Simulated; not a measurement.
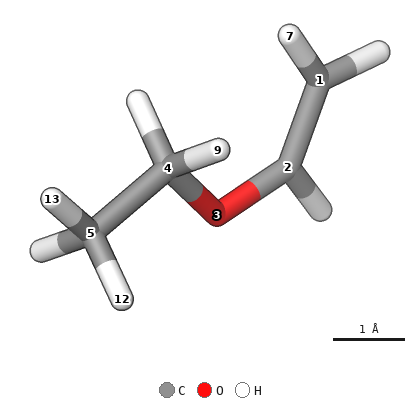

**Figure 1.** The structure as given in the input (stick view, seen at a tilt; atoms are numbered from 1 in the order of the input).

**Molecular dynamics of C₄H₈O (part 1 of 2)**

System: C₄H₈O, SMILES C=COCC.
Method: RKS BLYP-d3bjatm/6-31G*.

The geometry comes from this level: PBE0-D4/def2-TZVP. Figures and captions count atoms from 1; the log counts them from 0 in places.

Log:
```
Functional definition: BLYP
  name "BLYP"
  cite "Becke, Phys. Rev. A 38, 3098 (1988) doi:10.1103/PhysRevA.38.3098"
  cite "Lee, Yang & Parr, Phys. Rev. B 37, 785 (1988) doi:10.1103/PhysRevB.37.785"
  parameter beta = 0.0042
  parameter a = 0.04918
  parameter b = 0.132
  parameter c = 0.2533
  parameter d = 0.349
  exchange = b88_x(beta = beta)
  correlation = lyp_c(a = a, b = b, c = c, d = d)
1155 factors; their error is unknown
mean field evaluation 1: about -6311.1644 eV, gradient 6.7e1 eV
mean field evaluation 2: about -6302.2891 eV, gradient 8.7e1 eV
mean field evaluation 4: about -6321.7401 eV, gradient 6.1e0 eV
mean field evaluation 8: about -6321.8325 eV, gradient 1.7e-1 eV
mean field evaluation 16: about -6321.7458 eV, gradient 2.5e-4 eV
mean field -6321.74580018 eV, -232.3198731232 hartree, gradient 1.6e-5 eV, S^2 0.000000; 0 other end points of the search recorded, 0 dependent functions left out
the calculation of the forces begins
reference -6321.74607387 eV, -232.3198831813 hartree; 20, 20 occupied and 71, 71 virtual orbitals, 1155 factors
md step     0: t =     0.00 fs  T =   646.2 K  F+E_penalty+E_count = -6322.22019224 eV  E_kin = 1.085784 eV  (29 SCF iters)
these checks for a lower state are left out or cut short: starts, cluster_reference, orbital_swaps, neighbouring_geometries, increment
1155 factors; their error is unknown
mean field -6321.36269427 eV, -232.3057942409 hartree, gradient 2.3e-5 eV, S^2 0.000000; 0 other end points of the search recorded, 0 dependent functions left out
[... from here on the field's lines of each further geometry are left out, up to the last ...]
md step     1: t =     2.00 fs  T =   435.1 K  F+E_penalty+E_count = -6321.84140183 eV  E_kin = 0.731059 eV  (31 SCF iters, 5 dispersion substeps)
md step     2: t =     4.00 fs  T =   330.4 K  F+E_penalty+E_count = -6321.69981365 eV  E_kin = 0.555275 eV  (32 SCF iters, 5 dispersion substeps)
md step     3: t =     6.00 fs  T =   255.4 K  F+E_penalty+E_count = -6321.54645892 eV  E_kin = 0.429171 eV  (32 SCF iters, 5 dispersion substeps)
md step     4: t =     8.00 fs  T =   313.3 K  F+E_penalty+E_count = -6321.58969341 eV  E_kin = 0.526458 eV  (32 SCF iters, 5 dispersion substeps)
md step     5: t =    10.00 fs  T =   467.7 K  F+E_penalty+E_count = -6321.84768754 eV  E_kin = 0.785970 eV  (32 SCF iters, 5 dispersion substeps)
md step     6: t =    12.00 fs  T =   412.3 K  F+E_penalty+E_count = -6321.68814741 eV  E_kin = 0.692745 eV  (32 SCF iters, 5 dispersion substeps)
md step     7: t =    14.00 fs  T =   392.6 K  F+E_penalty+E_count = -6321.59954920 eV  E_kin = 0.659648 eV  (33 SCF iters, 5 dispersion substeps)
md step     8: t =    16.00 fs  T =   316.7 K  F+E_penalty+E_count = -6321.55036259 eV  E_kin = 0.532125 eV  (32 SCF iters, 5 dispersion substeps)
md step     9: t =    18.00 fs  T =   404.0 K  F+E_penalty+E_count = -6321.52452007 eV  E_kin = 0.678831 eV  (32 SCF iters, 5 dispersion substeps)
md step    10: t =    20.00 fs  T =   508.0 K  F+E_penalty+E_count = -6321.68752132 eV  E_kin = 0.853592 eV  (32 SCF iters, 5 dispersion substeps)
md step    11: t =    22.00 fs  T =   489.7 K  F+E_penalty+E_count = -6321.57792724 eV  E_kin = 0.822825 eV  (31 SCF iters, 5 dispersion substeps)
md step    12: t =    24.00 fs  T =   425.5 K  F+E_penalty+E_count = -6321.48420629 eV  E_kin = 0.715073 eV  (31 SCF iters, 5 dispersion substeps)
md step    13: t =    26.00 fs  T =   335.2 K  F+E_penalty+E_count = -6321.32997244 eV  E_kin = 0.563292 eV  (32 SCF iters, 5 dispersion substeps)
md step    14: t =    28.00 fs  T =   289.0 K  F+E_penalty+E_count = -6321.15376972 eV  E_kin = 0.485648 eV  (32 SCF iters, 5 dispersion substeps)
md step    15: t =    30.00 fs  T =   416.5 K  F+E_penalty+E_count = -6321.32230716 eV  E_kin = 0.699845 eV  (32 SCF iters, 5 dispersion substeps)
md step    16: t =    32.00 fs  T =   479.6 K  F+E_penalty+E_count = -6321.42018278 eV  E_kin = 0.805982 eV  (32 SCF iters, 5 dispersion substeps)
md step    17: t =    34.00 fs  T =   620.1 K  F+E_penalty+E_count = -6321.62445631 eV  E_kin = 1.041927 eV  (32 SCF iters, 5 dispersion substeps)
md step    18: t =    36.00 fs  T =   644.3 K  F+E_penalty+E_count = -6321.61441492 eV  E_kin = 1.082670 eV  (51 SCF iters, 5 dispersion substeps)
md step    19: t =    38.00 fs  T =   655.4 K  F+E_penalty+E_count = -6321.54490274 eV  E_kin = 1.101277 eV  (32 SCF iters, 5 dispersion substeps)
the calculation of the forces begins
reference -6320.98891000 eV, -232.2920579224 hartree; 20, 20 occupied and 71, 71 virtual orbitals, 1155 factors
1155 factors; their error is unknown
mean field evaluation 192: about -6320.9886 eV, gradient 1.4e-5 eV
mean field -6320.98863131 eV, -232.2920476805 hartree, gradient 1.4e-5 eV, S^2 0.000000; 1 other end points of the search recorded, 0 dependent functions left out
the calculation of the forces begins
reference -6320.98891000 eV, -232.2920579224 hartree; 20, 20 occupied and 71, 71 virtual orbitals, 1155 factors
md step    20: t =    40.00 fs  T =   613.0 K  F+E_penalty+E_count = -6321.45798747 eV  E_kin = 1.030104 eV  (49 SCF iters, 5 dispersion substeps)
```

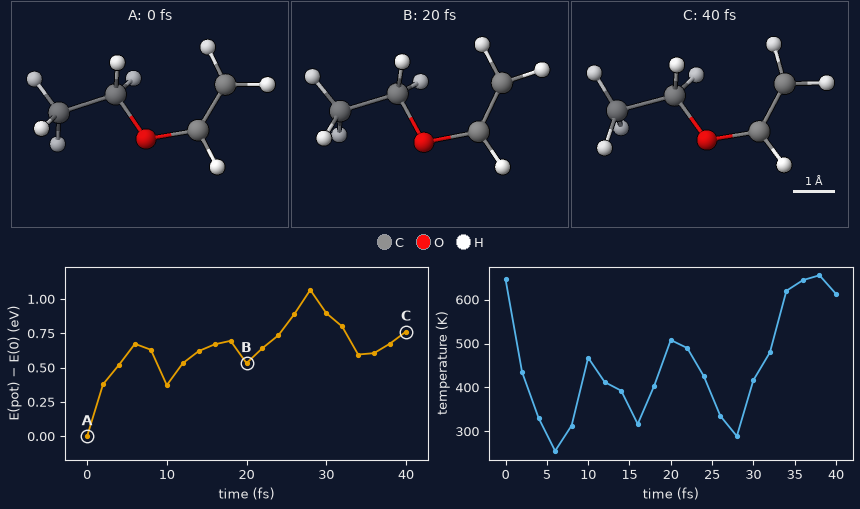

**Figure 2.** Frames of the molecular dynamics (ball-and-stick, seen at a tilt) above the curves, on which the letters mark them. The trajectory kept here has 21 frames over 40 fs. The temperature starts at 646 K, ranges from 255 to 655 K and averages 498 K over the second half. The potential energy ends 0.762 eV above its first value. After an unweighted best fit of the last frame on the first, the root-mean-square displacement is 0.27 Å, and H12 has moved furthest (0.49 Å).

```
Total energy: -6321.45826616 eV, -232.3093064432 hartree
Atom 0 at    -1.556498     0.089728     1.377928 Å, force     0.292474     0.751155     0.455277 eV/Å
Atom 1 at    -0.809573    -0.977028     0.997824 Å, force    -1.103759     2.018388     0.474930 eV/Å
Atom 2 at     0.094536    -0.983067     0.014625 Å, force     1.585160    -0.531330    -0.970384 eV/Å
Atom 3 at     0.401643     0.300466    -0.620584 Å, force    -1.392995     0.165813     0.475423 eV/Å
Atom 4 at     1.606039     0.263617    -1.567927 Å, force    -0.878119    -2.412893     0.560060 eV/Å
Atom 5 at    -2.040354     0.078153     2.317849 Å, force    -1.062622    -1.025496     1.184716 eV/Å
Atom 6 at    -1.563003     1.161073     1.156517 Å, force     0.665022    -0.193195    -1.155281 eV/Å
Atom 7 at    -0.989582    -1.905066     1.524294 Å, force     0.452140    -0.649270    -0.182214 eV/Å
Atom 8 at    -0.528665     0.590861    -1.117490 Å, force    -0.273929     0.000017    -0.603759 eV/Å
Atom 9 at     0.483948     1.098279     0.148860 Å, force     0.431314    -0.332455     0.150254 eV/Å
Atom 10 at     2.465045     0.357086    -0.899886 Å, force     0.675297     0.710406    -0.521946 eV/Å
Atom 11 at     1.714768    -0.832298    -1.977806 Å, force    -0.409780     1.946244     0.027013 eV/Å
Atom 12 at     1.366843     1.052041    -2.317932 Å, force     1.019796    -0.447384     0.105910 eV/Å
Dipole moment:     0.140135     0.185064    -0.081709 e Å
```

Trajectory as extended XYZ (Å, eV, eV/Å), 16 of the 21 frames kept, from step=0 to step=20:
```
13
Properties=species:S:1:pos:R:3:forces:R:3 step=0 time_fs=0.0 energy=-6322.22019 temperature=646.2
C    -1.4839   -0.0167    1.6488   -0.3977   0.5266   0.3593
C    -0.8110   -1.0005    1.0579   -0.1655  -0.5398   0.2713
O     0.0797   -0.9127    0.0564    0.5642  -0.7978  -0.5004
C     0.3489    0.3826   -0.4457   -0.0222   0.4807  -0.0520
C     1.3653    0.2571   -1.5495    0.1789   0.0061  -0.1992
H    -2.1681   -0.2648    2.4479   -0.2346  -0.0234   0.2624
H    -1.3856    1.0246    1.3753   -0.0099   0.3117  -0.0390
H    -0.9348   -2.0355    1.3593   -0.0115  -0.3406   0.0655
H    -0.5836    0.8295   -0.8132   -0.2846   0.1820  -0.1025
H     0.7230    1.0161    0.3686    0.0979   0.2365   0.2432
H     2.2905   -0.1847   -1.1751    0.3023  -0.1479   0.1038
H     0.9848   -0.3722   -2.3561   -0.1057  -0.2063  -0.2651
H     1.5951    1.2425   -1.9599    0.0885   0.3121  -0.1473
13
Properties=species:S:1:pos:R:3:forces:R:3 step=1 time_fs=2.0 energy=-6321.84140 temperature=435.1
C    -1.4665   -0.0061    1.6170   -1.8379   2.4455   1.4216
C    -0.8269   -0.9906    1.0662    1.7616   0.2958  -1.9127
O     0.0770   -0.9167    0.0585    0.5535  -1.0658  -0.2158
C     0.3494    0.3702   -0.4405   -0.0259   0.2260  -0.1286
C     1.3546    0.2488   -1.5303   -0.0918   1.5278  -0.6981
H    -2.1606   -0.3569    2.3960   -0.0162   0.8163  -0.0235
H    -1.3678    1.0691    1.3038   -0.3031  -1.0492   0.5627
H    -0.9133   -1.9753    1.3456   -0.4169  -2.5696   0.8590
H    -0.5791    0.7831   -0.8224   -0.5628   0.5851  -0.0849
H     0.7653    0.9968    0.3473   -0.1050   0.4816   0.5293
H     2.2745   -0.0791   -1.1503    1.6930  -1.0634   0.7422
H     1.0223   -0.4006   -2.3145   -0.2609  -0.5455  -0.8307
H     1.6060    1.2531   -1.9271   -0.3875  -0.0847  -0.2204
13
Properties=species:S:1:pos:R:3:forces:R:3 step=3 time_fs=6.0 energy=-6321.54646 temperature=255.4
C    -1.4560    0.0367    1.5659   -2.1859   0.4045   1.9985
C    -0.8377   -0.9769    1.0613    2.1816  -3.5850  -1.3143
O     0.0726   -0.9277    0.0591    0.6046  -1.3619  -0.0709
C     0.3493    0.3468   -0.4316   -0.4444   1.5554   0.6533
C     1.3436    0.2416   -1.4957    2.9679  -0.1337  -1.3862
H    -2.1448   -0.4110    2.2854   -0.5097   1.3319   0.5235
H    -1.3646    1.0527    1.2452   -0.2711   0.5977   0.1537
H    -0.9051   -2.0606    1.4056   -0.2527   1.3166  -0.2768
H    -0.5978    0.7802   -0.8333    0.1987   0.2767   0.3723
H     0.8270    1.0007    0.3719   -0.9649  -0.2892  -0.3615
H     2.3755    0.0331   -1.0384   -1.0858  -0.6508  -0.5555
H     1.0661   -0.4986   -2.3066    0.4159   0.6730   0.6378
H     1.5846    1.2438   -1.9089   -0.6542  -0.1351  -0.3738
13
Properties=species:S:1:pos:R:3:forces:R:3 step=4 time_fs=8.0 energy=-6321.58969 temperature=313.3
C    -1.4600    0.0631    1.5506   -0.8008  -1.9823   1.0329
C    -0.8328   -0.9847    1.0471    0.9274  -1.9623  -0.0924
O     0.0699   -0.9342    0.0569    0.8142  -1.3720  -0.3852
C     0.3484    0.3401   -0.4260   -0.4915   1.6897   0.3637
C     1.3508    0.2411   -1.4907    2.8658  -0.3487  -0.8125
H    -2.1428   -0.3616    2.2449   -1.1615   0.8654   1.2258
H    -1.3873    1.0482    1.2305   -0.0930   1.7822  -0.3323
H    -0.9012   -2.0628    1.4212   -0.2565   1.4153  -0.3766
H    -0.5887    0.8118   -0.8193    0.1953  -0.0233   0.3292
H     0.8058    0.9960    0.3760   -0.7589  -0.2851  -0.1968
H     2.3872    0.0576   -0.9978   -1.2853  -0.4368  -0.8717
H     1.1008   -0.5362   -2.2741    0.3664   0.7282   0.5770
H     1.5160    1.2430   -1.9204   -0.3214  -0.0703  -0.4612
13
Properties=species:S:1:pos:R:3:forces:R:3 step=5 time_fs=10.0 energy=-6321.84769 temperature=467.7
C    -1.4619    0.0836    1.5398    0.0313  -1.4400  -0.1198
C    -0.8202   -0.9994    1.0319   -0.6636   1.2625   0.9000
O     0.0675   -0.9400    0.0543    1.2205  -1.3392  -0.9439
C     0.3458    0.3376   -0.4212   -0.4760   1.1754  -0.5411
C     1.3668    0.2413   -1.4917    1.4945   0.2980   0.0290
H    -2.1722   -0.2757    2.2433   -0.9734   0.5719   1.0898
H    -1.4129    1.1121    1.1974   -0.0471  -0.0563   0.0950
H    -0.9024   -2.0103    1.4226   -0.2915  -0.1703   0.0902
H    -0.5670    0.8452   -0.7975   -0.1809  -0.2307   0.0523
H     0.7484    0.9824    0.3651   -0.0547   0.1834   0.5950
H     2.3479    0.0655   -0.9804   -0.2504  -0.2371  -0.6430
H     1.1483   -0.5509   -2.2201    0.0528   0.1071  -0.1515
H     1.4288    1.2422   -1.9457    0.1385  -0.1248  -0.4520
13
Properties=species:S:1:pos:R:3:forces:R:3 step=7 time_fs=14.0 energy=-6321.59955 temperature=392.6
C    -1.4548    0.1135    1.5323   -1.2007  -0.9126   0.4365
C    -0.7969   -1.0125    1.0223   -2.5828   2.5675   2.5630
O     0.0714   -0.9555    0.0397    1.1489  -1.1494  -1.0300
C     0.3463    0.3364   -0.4193   -0.5108   1.4355  -0.6050
C     1.4100    0.2461   -1.4896   -1.5481   0.6672  -0.0393
H    -2.2787   -0.0342    2.3085    1.2050  -0.1015  -0.7599
H    -1.4819    1.1726    1.1433    0.4474  -1.2804   0.1689
H    -0.9271   -1.9939    1.4883    0.0665  -0.0645  -0.2564
H    -0.5677    0.8857   -0.7779    0.0815  -0.7368  -0.1109
H     0.6614    0.9837    0.4222    0.3093  -0.1673   0.1299
H     2.2913    0.0249   -0.9495    1.9080   0.3713   0.1701
H     1.2517   -0.6023   -2.1423   -0.4251  -0.3155  -0.5886
H     1.2865    1.2056   -2.0350    1.1008  -0.3135  -0.0783
```

Run time: the run behind this (13 atoms in its input) took 21 s on 4 threads of Arm Neoverse V1. Command: `dft run in.yaml --threads 4 --pin off --events-out ev --progress --plain --max-ram 10444MiB`. The host was shared, so the time is rough. The program was a development build.
